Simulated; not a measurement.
# Magnetic order in a calculation of LiCoPO₄

LiCoPO₄ in the orthorhombic space group Pnma. Collinear spins, PBEsol+U. Red arrows stand for moments up, blue ones for moments down; the arrows' direction in space is only a way to draw them. Other atoms are drawn small. Thin lines mark a cell that repeats in the calculation.

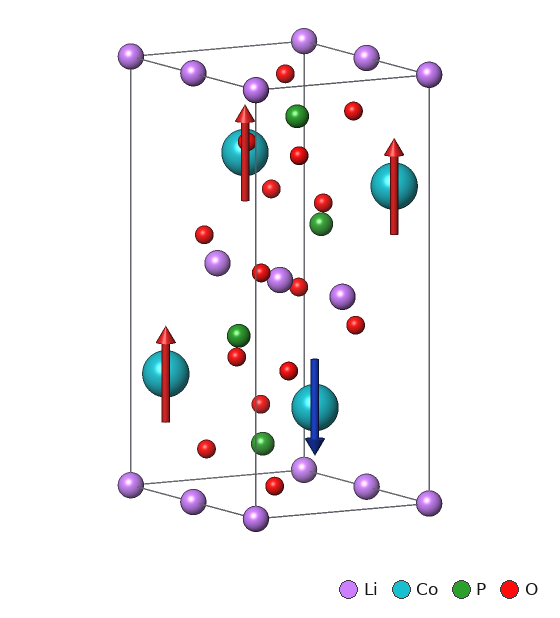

The Co atoms carry 2.57 μB each, as the program attributes them to the atoms. The moments don't cancel: 6.00 μB remain in this cell. Whether this order is the lowest in energy takes runs of other orders to tell.

Run time: 6.6 s on 1 × NVIDIA GB200 with 32 threads of Arm Neoverse V2, shared host (SCF, PBEsol+U, spin-polarised, LiCoPO4, 28 atoms, k-mesh 4×6×6, cutoff 420 eV).
